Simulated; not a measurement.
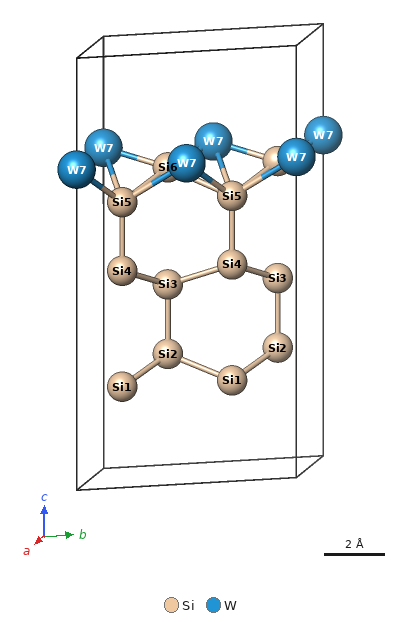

*The structure (ball-and-stick view of the 1 × 2 repeat of the cell, with the vacuum cut short, seen slightly off an axis; atoms are numbered from 1 in the order of the input).*

# Run report: WSi6, single-point calculation

The run: single-point calculation of WSi6 (slab, 7 atoms in the cell). Method and program: DFT, PBEsol, plane waves, PAW, spin-polarised.

The structure derives from a Materials Project entry. Figures and captions count atoms from 1; the log counts them from 0 in places.

## The input
```yaml
crystal:
  lattice:
    - [3.824888353, 0.0, 0.0]
    - [-1.9124441765, 3.3124504803, 0.0]
    - [0.0, 0.0, 26.1211317404]
  atoms:
    - { symbol: Si, position: [0.6666666667, 0.3333333333, 0.3254070339] }
    - { symbol: Si, position: [0.3333333333, 0.6666666667, 0.3559122529] }
    - { symbol: Si, position: [0.3333333333, 0.6666666667, 0.44646421] }
    - { symbol: Si, position: [0.6666666667, 0.3333333333, 0.4764396684] }
    - { symbol: Si, position: [0.6666666667, 0.3333333333, 0.5658703449] }
    - { symbol: Si, position: [0.3333333333, 0.6666666667, 0.5990246399] }
    - { symbol: W, position: [0.0, 0.0, 0.6205580402], spin: 4.0 }
basis:
  ecutwfc: 420
kpoints:
  mp_grid: { grid: [6, 6, 1] }
hamiltonian:
  xc: pbesol
scf:
  occupations: { method: gaussian, width: 0.05 }
output:
  forces: true
  eigenvalues: true
magnetization:
  spin_polarized: true
efield:
  axis: 3
  dipole_correction: true
  ramp_width: 0.04
```

Launch command:
```bash
dft run input.yaml --threads 1 --pin off --max-ram 2560MiB --backend cpu --events-out ev --progress --plain --runs-dir out
```

## Log
```
Engine: dft, x86_64-unknown-linux-gnu
Pseudopotentials: kind: paw
Pseudopotential: Si, paw, valence charge 4, recommended cutoff 420 eV (normal), Si.paw
Pseudopotential: W, paw, valence charge 14, recommended cutoff 420 eV (normal), W.paw
Functional definition: PBEsol
  exchange = pbesol_x
  correlation = pbesol_c
Crystal: 7 atoms, lattice volume = 330.948 Å³
Basis set: ecut = 420 eV, 6459 PW (Γ), exchange–correlation on 54×54×360 points (8 copies of the dense FFT grid, shifted against one another)
Bands: 28, of which v1, the nominal top of the filled ones, is band 19 counted from 1 (18 counted from 0)
Symmetry: 6 space group operations
k-points: 7 of 36 (time reversal used)
Non-local potential: Si, projectors of the file, l = 0: 2, l = 1: 2, l = 2: 2
Non-local potential: W, projectors of the file, l = 0: 3, l = 1: 2, l = 2: 2, l = 3: 1
PAW form: soft (Blöchl's): semilocal exchange-correlation on the pseudo side does not see the compensation charge
PAW frozen core: Si, regenerated for the run's functional, and the local potential with it (the file was generated under x = pbe(κ = 0.804, μ = 0.2195149727645171), c = pbe(β = 0.06672455060314922))
PAW frozen core: W, regenerated for the run's functional, and the local potential with it (the file was generated under x = pbe(κ = 0.804, μ = 0.2195149727645171), c = pbe(β = 0.06672455060314922))
PAW one-centre angular grid: Si, 110 points (default); XC on 64 Gauss nodes
PAW one-centre angular grid: W, 590 points (default); XC on 64 Gauss nodes
Initial density: superposition of atomic densities (neutral atoms: chi_scale 0, normalization atom)
Starting moments: Σ|m| = 4 μB on 1 of 7 sites
Initial wavefunctions: pseudopotential atomic-orbital guess
Functional: x = pbesol(κ = 0.804, μ = 0.12345679012345678), c = pbesol(β = 0.046)
SCF iter   1: F=—  HF=-13983.158367 eV  |F-HF|=—  |Δ(HF+E_count)|=         —  Δρ=3.30e-2 (↑3.22e-2 ↓3.30e-2)  dr2=9.95e0  dr2_m=2.31e0  M=0.525 μB ∫|m|=0.774 μB  β_m=0.35  ethr=3.10e-3  p=0.000 e·Å  D=5.09e-7 V/Å  ΔV_dip=-0.00 eV  dr2_dipole=2.54e-1  V_vac-E_F(+/−)=6.47/6.47 eV  ⟨swp⟩=11.8  Hψ=2751  notcnv=0  defer=1
Mixer restart at iter 1: flushing history
efield: sawtooth ramp at fractional position 0.9530 (placed from the atoms, in the widest stretch of the axis that holds none; the zero of the levels goes with the place), width 0.0400; the density the first Hamiltonian is built on has a dipole p = 0.000 e·Å; the dipole correction subtracts the counter field D = 5.09e-7 V/Å, which shifts the + side's vacuum level by -0.00 eV against the − side's; the planar-averaged density in the ramp window peaks in size at 1.1e-6 e/Å³
preconditioner: auto → LDOS  [metal: Δε(μ)=0.020 eV  Ē_g=7.708 eV  σ=0.050 eV  W_gap=0.22  n_scr=20 (ndim 8)  ℏωp=11.2 eV  f_vac=0.532  D(μ)=13.76/eV (n_scr^D=124)]
spin=Collinear: LDOS preconditioning applied to the charge; magnetization (m = ρ↑ − ρ↓) channel mixes plain (no charge-response kernel on spin).
SCF iter   2: F=—  HF=-13981.775598 eV  |F-HF|=—  |Δ(HF+E_count)|=    1.38e0  Δρ=2.25e-2 (↑2.25e-2 ↓2.19e-2)  dr2=4.59e0  dr2_m=1.09e0  M=0.631 μB ∫|m|=0.828 μB  β_m=0.57  ethr=3.10e-3  p=0.025 e·Å  D=1.35e-2 V/Å  ΔV_dip=-0.35 eV  dr2_dipole=3.76e-2  V_vac-E_F(+/−)=5.92/6.27 eV  ⟨swp⟩=3.1  Hψ=807  notcnv=0  defer=35
density mixer auto → msr1: a metal under ldos (density of states about μ 0.88 of a free-electron gas's, 20 screened modes)
SCF iter   3: F=—  HF=-13980.621214 eV  |F-HF|=—  |Δ(HF+E_count)|=    1.15e0  Δρ=4.12e-3 (↑4.12e-3 ↓4.11e-3)  dr2=1.06e0  dr2_m=1.93e-2  M=0.837 μB ∫|m|=0.892 μB  β_m=0.67  ethr=3.10e-3  p=0.081 e·Å  D=4.43e-2 V/Å  ΔV_dip=-1.16 eV  dr2_dipole=3.24e-1  V_vac-E_F(+/−)=4.61/5.76 eV  ⟨swp⟩=3.0  Hψ=764  notcnv=0  defer=38
SCF iter   4: F=—  HF=-13980.540029 eV  |F-HF|=—  |Δ(HF+E_count)|=   8.12e-2  Δρ=2.01e-3 (↑1.52e-3 ↓2.01e-3)  dr2=3.24e-1  dr2_m=2.73e-3  M=0.862 μB ∫|m|=0.894 μB  β_m=0.69  ethr=2.80e-3  p=0.056 e·Å  D=3.09e-2 V/Å  ΔV_dip=-0.81 eV  dr2_dipole=1.47e-1  V_vac-E_F(+/−)=4.42/5.23 eV  ⟨swp⟩=2.1  Hψ=551  notcnv=0  defer=35
SCF iter   5: F=—  HF=-13980.542486 eV  |F-HF|=—  |Δ(HF+E_count)|=   2.46e-3  Δρ=1.02e-3 (↑8.60e-4 ↓1.02e-3)  dr2=1.04e-1  dr2_m=1.09e-3  M=0.912 μB ∫|m|=0.932 μB  β_m=0.72  ethr=8.52e-4  p=0.042 e·Å  D=2.32e-2 V/Å  ΔV_dip=-0.61 eV  dr2_dipole=3.83e-2  V_vac-E_F(+/−)=4.34/4.95 eV  ⟨swp⟩=2.0  Hψ=473  notcnv=0  defer=37
SCF iter   6: F=—  HF=-13980.541763 eV  |F-HF|=—  |Δ(HF+E_count)|=         —  Δρ=5.30e-4 (↑5.30e-4 ↓3.92e-4)  dr2=2.08e-2  dr2_m=3.10e-4  M=0.948 μB ∫|m|=0.968 μB  β_m=0.72  ethr=2.72e-4  p=0.035 e·Å  D=1.94e-2 V/Å  ΔV_dip=-0.51 eV  dr2_dipole=5.89e-3  V_vac-E_F(+/−)=4.24/4.75 eV  ⟨swp⟩=2.6  Hψ=592  notcnv=0  defer=36
SCF iter   7: F=—  HF=-13980.542098 eV  |F-HF|=—  |Δ(HF+E_count)|=   3.36e-4  Δρ=2.94e-4 (↑2.94e-4 ↓1.97e-4)  dr2=5.83e-3  dr2_m=8.39e-5  M=0.967 μB ∫|m|=0.989 μB  β_m=0.86  ethr=5.49e-5  p=0.037 e·Å  D=2.02e-2 V/Å  ΔV_dip=-0.53 eV  dr2_dipole=1.24e-3  V_vac-E_F(+/−)=4.17/4.70 eV  ⟨swp⟩=1.6  Hψ=472  notcnv=0  defer=36
SCF iter   8: F=—  HF=-13980.542428 eV  |F-HF|=—  |Δ(HF+E_count)|=   3.30e-4  Δρ=1.59e-4 (↑1.59e-4 ↓7.64e-5)  dr2=1.41e-3  dr2_m=2.85e-5  M=0.991 μB ∫|m|=1.016 μB  β_m=0.93  ethr=1.53e-5  p=0.043 e·Å  D=2.36e-2 V/Å  ΔV_dip=-0.62 eV  dr2_dipole=4.07e-4  V_vac-E_F(+/−)=4.07/4.69 eV  ⟨swp⟩=1.7  Hψ=479  notcnv=0  defer=36
SCF iter   9: F=—  HF=-13980.542521 eV  |F-HF|=—  |Δ(HF+E_count)|=   9.28e-5  Δρ=7.70e-5 (↑7.70e-5 ↓4.66e-5)  dr2=5.11e-4  dr2_m=3.32e-6  M=0.996 μB ∫|m|=1.024 μB  β_m=0.96  ethr=3.71e-6  p=0.047 e·Å  D=2.55e-2 V/Å  ΔV_dip=-0.67 eV  dr2_dipole=2.08e-4  V_vac-E_F(+/−)=4.04/4.70 eV  ⟨swp⟩=1.9  Hψ=462  notcnv=0  defer=36
SCF iter  10: F=—  HF=-13980.542532 eV  |F-HF|=—  |Δ(HF+E_count)|=   1.12e-5  Δρ=3.43e-5 (↑3.43e-5 ↓3.00e-5)  dr2=2.39e-4  dr2_m=4.04e-7  M=0.995 μB ∫|m|=1.023 μB  β_m=0.83  ethr=1.35e-6  p=0.047 e·Å  D=2.59e-2 V/Å  ΔV_dip=-0.68 eV  dr2_dipole=1.13e-4  V_vac-E_F(+/−)=4.03/4.71 eV  ⟨swp⟩=1.3  Hψ=405  notcnv=0  defer=36
SCF iter  11: F=—  HF=-13980.542525 eV  |F-HF|=—  |Δ(HF+E_count)|=   6.88e-6  Δρ=2.81e-5 (↑2.57e-5 ↓2.81e-5)  dr2=1.04e-5  dr2_m=1.80e-6  M=0.991 μB ∫|m|=1.019 μB  β_m=0.80  ethr=6.29e-7  p=0.047 e·Å  D=2.58e-2 V/Å  ΔV_dip=-0.67 eV  dr2_dipole=2.85e-6  V_vac-E_F(+/−)=4.03/4.71 eV  ⟨swp⟩=1.1  Hψ=397  notcnv=0  defer=36
SCF iter  12: F=—  HF=-13980.542531 eV  |F-HF|=—  |Δ(HF+E_count)|=   6.18e-6  Δρ=1.36e-5 (↑1.22e-5 ↓1.36e-5)  dr2=1.52e-5  dr2_m=3.60e-7  M=0.988 μB ∫|m|=1.017 μB  β_m=0.80  ethr=2.74e-8  p=0.047 e·Å  D=2.57e-2 V/Å  ΔV_dip=-0.67 eV  dr2_dipole=9.42e-6  V_vac-E_F(+/−)=4.04/4.71 eV  ⟨swp⟩=2.2  Hψ=600  notcnv=0  defer=36
SCF iter  13: F=—  HF=-13980.542531 eV  |F-HF|=—  |Δ(HF+E_count)|=   3.02e-7  Δρ=6.52e-6 (↑5.06e-6 ↓6.52e-6)  dr2=5.46e-6  dr2_m=5.14e-8  M=0.988 μB ∫|m|=1.016 μB  β_m=0.84  ethr=2.74e-8  p=0.047 e·Å  D=2.57e-2 V/Å  ΔV_dip=-0.67 eV  dr2_dipole=3.57e-6  V_vac-E_F(+/−)=4.04/4.71 eV  ⟨swp⟩=1.3  Hψ=397  notcnv=0  defer=36
SCF iter  14: F=—  HF=-13980.542531 eV  |F-HF|=—  |Δ(HF+E_count)|=   1.04e-7  Δρ=1.90e-6 (↑1.43e-6 ↓1.90e-6)  dr2=3.21e-7  dr2_m=4.91e-9  M=0.989 μB ∫|m|=1.017 μB  β_m=0.84  ethr=1.44e-8  p=0.047 e·Å  D=2.58e-2 V/Å  ΔV_dip=-0.67 eV  dr2_dipole=1.95e-7  V_vac-E_F(+/−)=4.03/4.71 eV  ⟨swp⟩=1.1  Hψ=393  notcnv=0  defer=36
SCF iter  15: F=—  HF=-13980.542531 eV  |F-HF|=—  |Δ(HF+E_count)|=   2.69e-8  Δρ=7.50e-7 (↑7.50e-7 ↓6.24e-7)  dr2=1.69e-8  dr2_m=8.59e-10  M=0.989 μB ∫|m|=1.017 μB  β_m=0.82  ethr=8.45e-10  p=0.047 e·Å  D=2.59e-2 V/Å  ΔV_dip=-0.68 eV  dr2_dipole=6.94e-9  V_vac-E_F(+/−)=4.03/4.71 eV  ⟨swp⟩=2.1  Hψ=474  notcnv=0  defer=36
SCF iter  16: F=-13980.542531 eV  HF=-13980.542531 eV  |F-HF|=5.88e-10  |Δ(HF+E_count)|=   1.45e-8  Δρ=3.40e-7 (↑1.92e-7 ↓3.40e-7)  dr2=2.35e-9  dr2_m=1.44e-10  M=0.989 μB ∫|m|=1.017 μB  ethr=4.44e-11  p=0.047 e·Å  D=2.59e-2 V/Å  ΔV_dip=-0.68 eV  dr2_dipole=7.15e-10  V_vac-E_F(+/−)=4.03/4.71 eV  ⟨swp⟩=15.1  Hψ=2353  notcnv=0
SCF 1 converged in 16 iterations: F = -13980.542531 eV  dr2 = 2.35e-9
  greatest PAW one-centre occupation: 1.000 electrons in one spin orbital (limit 2), on the W atom at site 6 (counted from 0), in its partial waves of l = 0
```

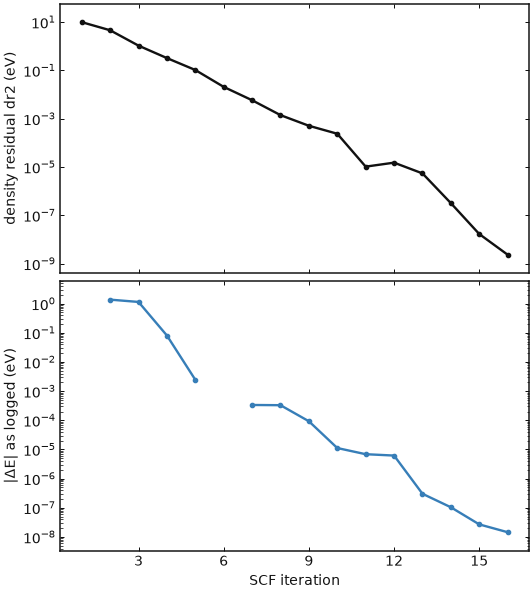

*Convergence of the self-consistent field: density residual dr2 and size of the energy change against the SCF iteration.*

The residual falls almost steadily, with no more than small rises.

```
SCF converged after 16 iterations
Magnetization: 0.9886 μB (19.4943 up, 18.5057 down)
Absolute magnetization: 1.0187 μB (∫|ρ↑−ρ↓|, with the PAW one-centre terms)
Spin contamination: 0.0091 ħ² per cell (⟨S²⟩ above its minimum at these occupations)
Per-site moments (μB) at R_I (Å): [(0.20158748711998492, 0.9684117023674473), (0.02801114430925263, 0.9684117023674473), (0.04708515576845566, 0.9664891885835929), (0.012888917554654834, 0.9636125740269577), (0.008503653995810788, 0.9636125740269577), (0.0013890296959996344, 0.9400087107459643), (0.0642576471731088, 0.9400087107459643)]
Free energy (F): -13980.542531 eV
Harris-Foulkes:  -13980.542531 eV  (|F-HF|=5.88e-10)
Internal energy: -13980.539037 eV  (E = F + TS)
E sigma→0 (E₀):  -13980.540784 eV
Entropy (-TS):   -0.003494 eV (-0.499 meV/atom)
Fermi energy:    0.725321 eV
Dipole field:    D = 0.025899 V/Å  (p = 0.047368 e·Å, saw-weighted, corrected)
Work function:   Φ+ = 4.0326 eV   Φ− = 4.7091 eV
Levels:          The Fermi level and band energies are counted from a zero that moves with the ramp; work functions are not
--- Per-component energies (eV) ---
  E_band       = -483.728175
  E_kinetic    = 703.133086
  E_local      = -19208.953775  (includes V_loc(G=0)·N_el)
  E_nonlocal   = 164.217432
  E_hartree    = 9262.087345
  E_xc         = -594.639000
  E_vxc        = -521.257058  (∫ρ·V_xc dr)
  E_paw        = -11431.309225  (= ΣΔE_a)
  E_vpaw       = -143.831690  (= ΣTr[D̂ρ^β])
  E_aug_tail   = -0.000034  (compensation charges beyond the density's cutoff)
  E_efield     = 0.000613  (sawtooth field / dipole correction)
  E_vefield    = -1.210370  (∫n·V_field dr)
  E_ewald      = 7124.513363
  E_core_change = 0.411156  (= ΣΔE_core)
  E_smearing   = -0.003494  (= −TS)
  E_closure    = -0.000000  (closes the sum)
  Σ components = -13980.542531   (vs F -13980.542531, Δ=0.00e0)
--- Forces (eV/Å), atoms counted from 1 ---
  atom   1  Si     0.00000000     0.00000000     0.48924896
  atom   2  Si     0.00000000    -0.00000000    -0.69291110
  atom   3  Si     0.00000000    -0.00000000     0.23138649
  atom   4  Si     0.00000000     0.00000000    -0.04599374
  atom   5  Si     0.00000000     0.00000000     0.18659812
  atom   6  Si     0.00000000     0.00000000     0.23685185
  atom   7  W      0.00000000     0.00000000    -0.40514521
  max |Σ_I F_I| component: 3.54e-5 eV/Å
--- Band table (eV; the first three rows and the last of 14) ---
  k-point 0 ↑: bands = ["-72.4044", "-36.9347", "-36.7804", "-36.7804", "-11.6874", "-10.7655", "-9.6308", "-6.1055", "-4.0213", "-3.6700", "-3.6700", "-1.3294", "-0.5732", "-0.5732", "-0.2691", "-0.2691", "0.0958", "0.5305", "0.5305", "0.8110", "1.7489", "2.5919", "3.0409", "3.0409", "3.6703", "3.7499", "3.7499", "4.4171"]
  k-point 1 ↑: bands = ["-72.4041", "-36.9329", "-36.7951", "-36.7839", "-11.3202", "-10.4297", "-9.2969", "-5.9454", "-4.6031", "-3.7987", "-3.4922", "-2.1757", "-1.7982", "-1.1838", "-0.9009", "-0.5896", "-0.5739", "0.0467", "0.4527", "0.7285", "2.3656", "2.9052", "3.3526", "3.5010", "3.9370", "4.4111", "4.5295", "4.5819"]
  k-point 2 ↑: bands = ["-72.4035", "-36.9294", "-36.8245", "-36.7907", "-10.3103", "-9.4800", "-8.3529", "-6.7634", "-5.6000", "-4.2373", "-3.9362", "-3.2569", "-2.5646", "-2.0055", "-1.5212", "-0.9409", "-0.6826", "-0.2680", "0.1937", "0.9804", "1.8136", "2.0686", "2.8057", "3.0480", "3.0832", "4.0969", "4.7978", "4.8949"]
  k-point 6 ↓: bands = ["-72.3617", "-36.8295", "-36.7878", "-36.7812", "-8.5877", "-8.1082", "-7.7941", "-6.8329", "-6.1900", "-5.9380", "-4.9954", "-3.7850", "-2.8144", "-2.7104", "-2.5652", "-1.6622", "-0.8312", "-0.0714", "1.0706", "1.6758", "1.8628", "2.4764", "2.8947", "3.6324", "4.2435", "4.5137", "5.9163", "6.4965"]
```

## Summary

```json
{"quantity": "outcome", "value": "converged"}
{"quantity": "electrons treated", "value": "38"}
{"quantity": "free energy", "value": "−13980.5425 eV"}
{"quantity": "Fermi energy", "value": "0.725 eV"}
{"quantity": "gap on the k-point mesh", "value": "none (metallic)"}
{"quantity": "net moment of the cell", "value": "0.99 μB"}
{"quantity": "integrated absolute moment", "value": "1.02 μB"}
{"quantity": "largest force (length of the vector)", "value": "0.693 eV/Å"}
{"quantity": "hardware", "value": "1 thread of Intel Xeon (Granite Rapids), 32 GiB of memory available, shared host"}
{"quantity": "wall time", "value": "14 s"}
{"quantity": "peak memory", "value": "0.59 GiB"}
```

## Notes

Settings chosen away from the usual ones: kpoints.mp_grid.grid set to [6, 6, 1] (from [9, 9, 1]). These settings are looser than, or depart from, a standard set-up, so the numbers are not reference values for this system. Warnings of the run: the state was not tested for a lower one. Spin–orbit coupling is left out, which matters for W.
